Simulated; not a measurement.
**CH₂BCl₂F: a spread of methods and bases**

Aim: run CH₂BCl₂F under a spread of inputs, and see what each costs and gives.

The runs use an electronic-structure code, Gaussian basis; the settings change from run to run.

### Step 1. The relaxed structure

The structure was relaxed beforehand with PBE0-D4 in a triple-zeta def2 set.

SMILES `FB(Cl)CCl`, 7 atoms, charge 0, spin multiplicity 1.

Atoms are counted from 1 here; the program's logs count them from 0.

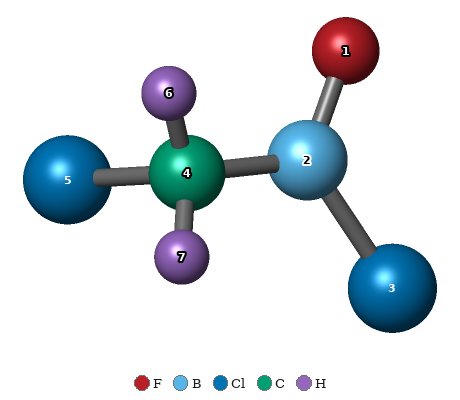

The geometry (colours as in the key); atoms are numbered from 1 in the order of the file.

### Step 2. wPBEh/6-31G*

Options: relativity set to none, high accuracy.

Contents of in.yaml:

```yaml
crystal:
  periodic: [false, false, false]
  atoms:
    - {symbol: F, position_ang: [1.449450, -0.768207, 1.018703]}
    - {symbol: B, position_ang: [0.354910, -0.746885, 0.290076]}
    - {symbol: Cl, position_ang: [-0.248522, -2.263729, -0.333477]}
    - {symbol: C, position_ang: [-0.356747, 0.616135, -0.021174]}
    - {symbol: Cl, position_ang: [0.484675, 1.203791, -1.493443]}
    - {symbol: H, position_ang: [-0.209613, 1.364303, 0.756885]}
    - {symbol: H, position_ang: [-1.412953, 0.526593, -0.263270]}
basis:
  gaussian: {orbitals: "6-31G*"}
hamiltonian: {xc: {name: wPBEh}, pseudopotentials: {relativity: none}}
accuracy: high
```

Run with:

```console
$ dft run in.yaml --threads 2 --pin off --events-out ev --progress --plain --max-ram 4352MiB
```

Output:

```text
Functional definition: wPBEh
  name "wPBEh"
  cite "Heyd, Scuseria & Ernzerhof, J. Chem. Phys. 118, 8207 (2003) doi:10.1063/1.1564060"
  cite "Krukau, Vydrov, Izmaylov & Scuseria, J. Chem. Phys. 125, 224106 (2006) doi:10.1063/1.2404663"
  cite "Heyd & Scuseria, J. Chem. Phys. 120, 7274 (2004) doi:10.1063/1.1668634"
  cite "Ernzerhof & Perdew, J. Chem. Phys. 109, 3313 (1998) doi:10.1063/1.476928"
  cite "Perdew, Burke & Ernzerhof, Phys. Rev. Lett. 77, 3865 (1996) doi:10.1103/PhysRevLett.77.3865"
  parent pbe
  parameter a = 0.25
  parameter omega = 0.11/bohr
  exchange = wpbe_x - a*pbe_x_sr(omega) + a*exact_x_sr(omega)
  correlation = pbe_c
1869 factors; integrals over basis functions are off by at most 3.6e-9 eV
95 factors; integrals over basis functions are off by at most 2.1e-9 eV
mean field evaluation 1: about -29496.0891 eV, gradient 3.3e1 eV
mean field evaluation 2: about -29494.9717 eV, gradient 4.1e1 eV
mean field evaluation 4: about -29498.2358 eV, gradient 1.3e0 eV
mean field evaluation 8: about -29498.3440 eV, gradient 1.7e-1 eV
mean field evaluation 16: about -29498.3441 eV, gradient 5.5e-6 eV
mean field -29498.34406562 eV, -1084.0441497159 hartree, gradient 3.0e-8 eV, S^2 0.000000; 0 other end points of the search recorded, 0 dependent functions left out
reference -29498.34406815 eV, -1084.0441498088 hartree; 28, 28 occupied and 59, 59 virtual orbitals, 1869 factors
Total energy: -29498.34406815 eV, -1084.0441498088 hartree
```

Wall time 4.9 s (2 threads of Arm Neoverse V1, shared host); peak memory 0.31 GiB.

### Step 3. B3LYP5/STO-3G

This run has unrestricted orbitals.

Edit in.yaml of step 2 so:

```diff
@@ -11,4 +11,4 @@
 basis:
-  gaussian: {orbitals: "6-31G*"}
-hamiltonian: {xc: {name: wPBEh}, pseudopotentials: {relativity: none}}
-accuracy: high
+  gaussian: {orbitals: STO-3G}
+magnetization: {spin_polarized: true, initial_magnetization: 0}
+hamiltonian: {xc: {name: B3LYP5}}
```

Same command.

Output:

```text
Functional definition: B3LYP5
  name "B3LYP5"
  cite "Stephens, Devlin, Chabalowski & Frisch, J. Phys. Chem. 98, 11623 (1994) doi:10.1021/j100096a001"
  cite "Becke, Phys. Rev. A 38, 3098 (1988) doi:10.1103/PhysRevA.38.3098"
  cite "Lee, Yang & Parr, Phys. Rev. B 37, 785 (1988) doi:10.1103/PhysRevB.37.785"
  cite "Vosko, Wilk & Nusair, Can. J. Phys. 58, 1200 (1980) doi:10.1139/p80-159"
  parameter a0 = 0.2
  parameter ax = 0.72
  parameter ac = 0.81
  exchange = (1 - a0 - ax)*slater_x + ax*b88_x + a0*exact_x
  correlation = (1 - ac)*vwn5_c + ac*lyp_c
432 factors; integrals over basis functions are off by at most 8.6e-5 eV
mean field evaluation 1: about -29169.8258 eV, gradient 1.4e1 eV
mean field evaluation 2: about -29169.3647 eV, gradient 1.9e1 eV
mean field evaluation 4: about -29171.5353 eV, gradient 7.0e-1 eV
mean field evaluation 8: about -29171.5168 eV, gradient 8.3e-3 eV
mean field -29171.51676775 eV, -1072.0334680506 hartree, gradient 3.7e-5 eV, S^2 0.000000; 0 other end points of the search recorded, 0 dependent functions left out
reference -29171.51693482 eV, -1072.0334741902 hartree; 28, 28 occupied and 7, 7 virtual orbitals, 432 factors
Total energy: -29171.51693482 eV, -1072.0334741902 hartree
```

Run time: 0.95 s. Hardware: 2 threads of Arm Neoverse V1, shared host.

⟨S²⟩ 0.000.

### Step 4. r2SCAN50/6-31++G**

Options: unrestricted orbitals, density fitting with def2-universal-jkfit, D3(BJ) dispersion.

Edit in.yaml of step 3 so:

```diff
@@ -11,4 +11,4 @@
 basis:
-  gaussian: {orbitals: STO-3G}
+  gaussian: {orbitals: "6-31++G**", fitting: {mean_field: def2-universal-jkfit}}
 magnetization: {spin_polarized: true, initial_magnetization: 0}
-hamiltonian: {xc: {name: B3LYP5}}
+hamiltonian: {xc: {name: r2SCAN50}, dispersion: d3bj}
```

Same command.

Output:

```text
Warning: the engine holds no damping parameters fitted to this dispersion correction and functional, so the run takes those fitted to r2scan50 beside the three-body term, which d3bj leaves out (hamiltonian.dispersion, under Limitations)
Functional definition: r2SCAN50
  name "r2SCAN50"
  cite "Bursch, Neugebauer, Ehlert & Grimme, J. Chem. Phys. 156, 134105 (2022) doi:10.1063/5.0086040"
  cite "Furness, Kaplan, Ning, Perdew & Sun, J. Phys. Chem. Lett. 11, 8208 (2020) doi:10.1021/acs.jpclett.0c02405"
  cite "Furness, Kaplan, Ning, Perdew & Sun, J. Phys. Chem. Lett. 11, 9248 (2020) doi:10.1021/acs.jpclett.0c03077"
  parent r2scan
  parameter a = 0.5
  parameter k0 = 0.174
  parameter k1 = 0.065
  parameter a1 = 4.9479
  exchange = (1 - a)*r2scan_x(k0 = k0, k1 = k1, a1 = a1) + a*exact_x
  correlation = r2scan_c
519 factors; integrals over basis functions are off by at most 2.0e-1 eV
mean field evaluation 1: about -29502.7401 eV, gradient 2.5e1 eV
mean field evaluation 2: about -29503.4372 eV, gradient 2.2e1 eV
mean field evaluation 4: about -29505.2584 eV, gradient 7.8e-1 eV
mean field evaluation 8: about -29505.2595 eV, gradient 1.3e-2 eV
mean field -29505.25951021 eV, -1084.2982876170 hartree, gradient 2.9e-5 eV, S^2 0.000000; 0 other end points of the search recorded, 0 dependent functions left out
reference -29505.25953040 eV, -1084.2982883590 hartree; 28, 28 occupied and 87, 87 virtual orbitals, 519 factors
Total energy: -29505.31803702 eV, -1084.3004384375 hartree
```

It took 6.5 s on 2 threads of Arm Neoverse V1, shared host; peak memory 0.29 GiB.

⟨S²⟩ 0.000.

### Step 5. rPW86-PBE/aug-pcseg-2

Options: coordinates scaled by 0.96, D3(BJ) dispersion.

Contents of in.yaml:

```yaml
crystal:
  periodic: [false, false, false]
  atoms:
    - {symbol: F, position_ang: [1.391472, -0.737478, 0.977955]}
    - {symbol: B, position_ang: [0.340714, -0.717010, 0.278473]}
    - {symbol: Cl, position_ang: [-0.238581, -2.173180, -0.320138]}
    - {symbol: C, position_ang: [-0.342478, 0.591489, -0.020327]}
    - {symbol: Cl, position_ang: [0.465288, 1.155640, -1.433706]}
    - {symbol: H, position_ang: [-0.201228, 1.309730, 0.726609]}
    - {symbol: H, position_ang: [-1.356435, 0.505530, -0.252739]}
basis:
  gaussian: {orbitals: aug-pcseg-2}
hamiltonian: {xc: {name: rPW86-PBE}, dispersion: d3bj}
output: {forces: true}
```

Same command.

Output:

```text
Functional definition: rPW86-PBE
  name "rPW86-PBE"
  cite "Murray, Lee & Langreth, J. Chem. Theory Comput. 5, 2754 (2009) doi:10.1021/ct900365q"
  cite "Perdew, Burke & Ernzerhof, Phys. Rev. Lett. 77, 3865 (1996) doi:10.1103/PhysRevLett.77.3865"
  parent pbe
  exchange = rpw86_x
  correlation = pbe_c
1359 factors; their error is unknown
mean field evaluation 1: about -29530.7417 eV, gradient 7.6e1 eV
mean field evaluation 2: about -29504.5170 eV, gradient 1.2e2 eV
mean field evaluation 4: about -29542.5600 eV, gradient 1.1e1 eV
mean field evaluation 8: about -29542.7937 eV, gradient 2.4e-1 eV
mean field evaluation 16: about -29542.7456 eV, gradient 4.7e-4 eV
mean field -29542.74555615 eV, -1085.6758743965 hartree, gradient 1.2e-5 eV, S^2 0.000000; 0 other end points of the search recorded, 0 dependent functions left out
the calculation of the forces begins
reference -29542.74571061 eV, -1085.6758800725 hartree; 28, 28 occupied and 256, 256 virtual orbitals, 1359 factors
Total energy: -29542.91573907 eV, -1085.6821285032 hartree
Atom 0 at     1.391472    -0.737478     0.977955 Å, force     3.351215     0.019535     2.235472 eV/Å
Atom 1 at     0.340714    -0.717010     0.278473 Å, force    -1.397071     0.290532    -0.635851 eV/Å
Atom 2 at    -0.238581    -2.173180    -0.320138 Å, force    -0.988752    -2.364666    -1.004844 eV/Å
Atom 3 at    -0.342478     0.591489    -0.020327 Å, force    -0.492686     0.084882     0.443235 eV/Å
Atom 4 at     0.465288     1.155640    -1.433706 Å, force     1.171678     0.914303    -2.121986 eV/Å
Atom 5 at    -0.201228     1.309730     0.726609 Å, force     0.125829     1.174206     1.341418 eV/Å
Atom 6 at    -1.356435     0.505530    -0.252739 Å, force    -1.770213    -0.118792    -0.257443 eV/Å
Dipole moment:    -0.245340     0.101118     0.191716 e Å
```

Wall time 18 s (2 threads of Arm Neoverse V1, shared host); peak memory 0.48 GiB.

Largest force 4.028 eV/Å, dipole 1.57 D.

### Step 6. B97/def2-mTZVPP

Options: a point charge of 2.00 e beside it, the search for lower states set to off.

Contents of in.yaml:

```yaml
crystal:
  periodic: [false, false, false]
  atoms:
    - {symbol: F, position_ang: [1.449450, -0.768207, 1.018703]}
    - {symbol: B, position_ang: [0.354910, -0.746885, 0.290076]}
    - {symbol: Cl, position_ang: [-0.248522, -2.263729, -0.333477]}
    - {symbol: C, position_ang: [-0.356747, 0.616135, -0.021174]}
    - {symbol: Cl, position_ang: [0.484675, 1.203791, -1.493443]}
    - {symbol: H, position_ang: [-0.209613, 1.364303, 0.756885]}
    - {symbol: H, position_ang: [-1.412953, 0.526593, -0.263270]}
basis:
  gaussian: {orbitals: def2-mTZVPP, point_charges: [{charge: 2.00, position_ang: [4.606, 0.984, 0.487]}]}
hamiltonian: {xc: {name: B97}}
scf: {lower_state_search: off}
output: {forces: true}
```

The command is unchanged.

Output:

```text
Functional definition: B97
  name "B97"
  cite "Becke, J. Chem. Phys. 107, 8554 (1997) doi:10.1063/1.475007"
  parameter cx = 0.1943
  parameter cx0 = 0.8094
  parameter cx1 = 0.5073
  parameter cx2 = 0.7481
  parameter css0 = 0.1737
  parameter css1 = 2.3487
  parameter css2 = -2.4868
  parameter cos0 = 0.9454
  parameter cos1 = 0.7471
  parameter cos2 = -4.5961
  exchange = spin_sum(e_x_unif_s*poly(b97_u_x, cx0, cx1, cx2)) + cx*exact_x
  correlation = spin_sum(e_c_pw_same_spin*poly(b97_u_same, css0, css1, css2))
      + integral(e_c_pw_opposite_spin*poly(b97_u_opposite, cos0, cos1, cos2))
these checks for a lower state are left out or cut short: stability, starts, cluster_reference, orbital_swaps, neighbouring_geometries, increment
1138 factors; integrals over basis functions are off by at most 1.2e-3 eV
mean field evaluation 1: about -29504.8440 eV, gradient 4.7e1 eV
mean field evaluation 2: about -29501.0056 eV, gradient 6.5e1 eV
mean field evaluation 4: about -29509.1084 eV, gradient 2.1e0 eV
mean field evaluation 8: about -29509.1985 eV, gradient 2.8e-1 eV
mean field evaluation 16: about -29509.1987 eV, gradient 4.5e-5 eV
mean field -29509.19867559 eV, -1084.4430492746 hartree, gradient 1.8e-6 eV, S^2 0.000000; 0 other end points of the search recorded, 0 dependent functions left out
the calculation of the forces begins
reference -29509.19869884 eV, -1084.4430501290 hartree; 28, 28 occupied and 98, 98 virtual orbitals, 1138 factors
Total energy: -29509.19869884 eV, -1084.4430501290 hartree
Atom 0 at     1.449450    -0.768207     1.018703 Å, force     1.754794     0.327565     0.719477 eV/Å
Atom 1 at     0.354910    -0.746885     0.290076 Å, force    -1.817036    -0.615447    -0.912487 eV/Å
Atom 2 at    -0.248522    -2.263729    -0.333477 Å, force     0.187522     0.166552     0.105216 eV/Å
Atom 3 at    -0.356747     0.616135    -0.021174 Å, force    -0.194499    -0.216582     0.714228 eV/Å
Atom 4 at     0.484675     1.203791    -1.493443 Å, force     0.708534     0.342381    -0.605888 eV/Å
Atom 5 at    -0.209613     1.364303     0.756885 Å, force    -0.141133     0.139795     0.067769 eV/Å
Atom 6 at    -1.412953     0.526593    -0.263270 Å, force    -0.079307     0.015487    -0.021703 eV/Å
Dipole moment:    -0.782874    -0.068171     0.110018 e Å
Checks for a lower state left out: stability, starts, cluster_reference, orbital_swaps, neighbouring_geometries, increment
```

Run time: 3.9 s. Hardware: 2 threads of Arm Neoverse V1, shared host.

Largest force 2.124 eV/Å, dipole 3.81 D.

(Part 1 of 2 ends here.)
